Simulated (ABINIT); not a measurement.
# A GW run on LiHF2 (C2/m) in ABINIT, with inputs changed, part 3 of 3

A base run on LiHF2 (C2/m), then changed inputs.

ABINIT 10.8.3.22 (patched build); PBEsol and many-body steps on it, plane waves. Known limits of the many-body steps: not at the basis limit; coarse k mesh.

So far. Step 3 (Base): The gap on the mesh goes from 8.41 eV to 13.07 eV, a correction of +4.67 eV. Step 4 (Broadening of the poles): Against G0W0 in ABINIT (4×4×2 mesh, 20 bands, screening to 87.1 eV, Godby-Needs plasmon pole), the gap moves by +0.000 eV.

## Step 10: A keyword of another program

Level of this step: G0W0 on PBEsol, plane waves, norm-conserving pseudopotentials (ABINIT).

File run.abi:

```
acell 3*1.0 Angstrom
rprim 
  2.547496000000 -1.534899000000 0.000000000000
  2.547496000000 1.534899000000 0.000000000000
  -2.526944000000 -0.000000000000 4.201520000000
ntypat 3
znucl 3 1 9
natom 4
typat 1 2 3 3
xred 
  0.000000000000 0.000000000000 0.000000000000
  0.000000000000 0.000000000000 0.500000000000
  0.209803000000 0.209803000000 0.750702000000
  0.790197000000 0.790197000000 0.249298000000
pp_dirpath "pseudos"
pseudos "Li.upf, H.upf, F.upf"
ecut 36
ngkpt 4 4 2
nshiftk 1
shiftk 0 0 0
kptopt 1
chksymbreak 0
istwfk *1
occopt 1
irdwfk 1
optdriver 4
nband 20
gwcalctyp 0
ecutsigx 36
symsigma 1
nkptgw 2
kptgw 
  0.0000000000 0.0000000000 0.5000000000
  0.0000000000 0.0000000000 0.0000000000
bdgw 
  8 11
  8 11
ecuteps 3.2
irdscr 1
ppmodel 1
ecut_chi 100
indata_prefix "in"
outdata_prefix "out"
tmpdata_prefix "tmp"
```

Run with:

```sh
abinit run.abi > log
```

Log:

```text
.Version 10.8.3.22 of ABINIT. v10.8.2 released Aug 2026.

 Symmetries : space group C2/m (# 12); Bravais mC (1-face-center monocl.)
================================================================================
 Values of the parameters that define the memory need of the present run
     intxc =       0    ionmov =       0      iscf =       7    lmnmax =       5
     lnmax =       5     mgfft =      54  mpssoang =       3    mqgrid =    3001
     natom =       4  nloc_mem =       1    nspden =       1   nspinor =       1
    nsppol =       1      nsym =       4    n1xccc =    2501    ntypat =       3
    occopt =       1   xclevel =       2
-    mband =          20        mffmem =           1         mkmem =          14
       mpw =        2327          nfft =       55296          nkpt =          14
================================================================================
  Rough estimation (10% accuracy) of disk space for files :
================================================================================

--------------------------------------------------------------------------------
------------- Echo of variables that govern the present computation ------------
--------------------------------------------------------------------------------
 -outvars: echo values of preprocessed input variables --------
            acell      1.8897261259E+00  1.8897261259E+00  1.8897261259E+00 Bohr

             bdgw           8      11       8      11
      chksymbreak           0
             ecut      3.60000000E+01 Hartree
          ecuteps      3.20000000E+00 Hartree
         ecutsigx      3.60000000E+01 Hartree
          ecutwfn      3.60000000E+01 Hartree
-          fftalg         112
           irdscr           1
           irdwfk           1

[...]
2.50000000E-01  2.50000000E-01  0.00000000E+00
[...]
kptgw      0.00000000E+00  0.00000000E+00  5.00000000E-01
[...]
kptrlatt        4    0    0      0    4    0      0    0    2
          kptrlen      1.85301947E+01
P           mkmem          14
            natom           4
            nband          20
            ngfft          32      32      54
             nkpt          14
           nkptgw           2
           npweps          63
          npwsigx        2327
           npwwfn        2327
             nsym           4
           ntypat           3
              occ      2.000000  2.000000  2.000000  2.000000  2.000000  2.000000
                       2.000000  2.000000  2.000000  0.000000  0.000000  0.000000
                       0.000000  0.000000  0.000000  0.000000  0.000000  0.000000
                       0.000000  0.000000
        optdriver           4
            rprim      2.5474960000E+00 -1.5348990000E+00  0.0000000000E+00
[...]
spgroup          12

             xred      0.0000000000E+00  0.0000000000E+00  0.0000000000E+00
[...]
2.0980300000E-01  2.0980300000E-01  7.5070200000E-01
                       7.9019700000E-01  7.9019700000E-01  2.4929800000E-01
            znucl        3.00000    1.00000    9.00000

================================================================================

 chkinp: Checking input parameters for consistency.

--- !ERROR
message: |
    Found token: `ECUT_CHI` in the input file.
    This name is not one of the registered input variable names (see
    Action: check your input file. Perhaps you mistyped the input variable,
    or specified "img", although this was not permitted for this input variable.

--- from the log ---
Found token: `ECUT_CHI` in the input file.
    This name is not one of the registered input variable names (see
    Action: check your input file. Perhaps you mistyped the input variable,
    or specified "img", although this was not permitted for this input variable.
```

It took 0.19 s on 1 MPI rank of Arm Neoverse V2, shared host; peak memory 0.05 GiB.

The run stopped with an error after 0.19 s.

The program's words: Found token: `ECUT_CHI` in the input file. This name is not one of the registered input variable names (see Action: check your input file. Perhaps you mistyped the input variable, or specified "img", although this was not permitted for this input variable.

The fault put into this input: a keyword of another program.

## Step 11: The runs together

Times are wall times on 1 MPI rank of Arm Neoverse V2, shared host, good to a factor of about two. A run's time includes the screening step that it read.

```tsv
run	mesh	bands	screening cutoff (eV)	DFT gap (eV)	gap on the mesh (eV)	direct (eV)	ε∞ used	time
base	4×4×2	20	87.1	8.408	13.074	13.074	2.02	8.6 s
broadening of the poles	4×4×2	20	87.1	8.408	13.074	13.074	2.02	8.6 s
exchange cutoff	4×4×2	20	87.1	8.408	13.082	13.082	2.02	9.2 s
fewer bands in the self-energy	4×4×2	18	87.1	8.408	13.087	13.087	2.02	8.5 s
scissors in G	4×4×2	20	87.1	8.408	13.114	13.114	2.02	8.5 s
```

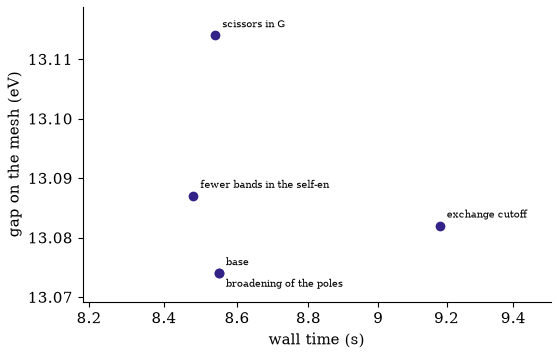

Result against wall time.

## Step 12: Outcome

```json
{"base": "13.074 eV", "broadening of the poles": "13.074 eV", "exchange cutoff": "13.082 eV", "fewer bands in the self-energy": "13.087 eV", "scissors in G": "13.114 eV", "known limits": "not at the basis limit; coarse k mesh"}
```

What this shows: Broadening of the poles: no change against base (keys changed: zcut). Exchange cutoff: +0.008 eV against base (keys changed: ecutsigx). Fewer bands in the self-energy: +0.013 eV against base (keys changed: nband). Scissors in G: +0.040 eV against base (keys changed: mbpt_sciss). Bands and cutoff are finite, so the gap is not at the basis limit. The miss can reach some tenths of an eV and take either sign; the mesh is an error of its own. In the G0W0 runs levels were corrected at 2 k points alone, so a gap called «on the mesh» is the least over those, and an edge elsewhere would be missed. The 4×4×2 mesh is coarse for this cell, which bears on the long-range parts of exchange and screening.

[Paths, hosts, dates, memory and timing lines, banners, echoed tables and standing remarks are left out of the program output.]

[Logs are printed without paths, hosts, clocks, repeated set-up lines and the standing remarks that a program may print on its own settings, such as how far it seeks lower states.]

[Runs of the session that timed out or met a known fault of the program may be left out.]

[Hosts, paths, dates, database ids (printed as entryN), source tags and the programs' standing remarks are cut or masked in the printed files.]

[G0W0 gaps are taken among the corrected bands and points alone; a level outside them can change the order at an edge.]

[Where the unnamed code stands beside ABINIT at settings called matched, ABINIT's density can come from a denser mesh and the files from another edition; pairs whose starting gaps differed by over 0.03 eV were left out, so agreement reads better than it is.]
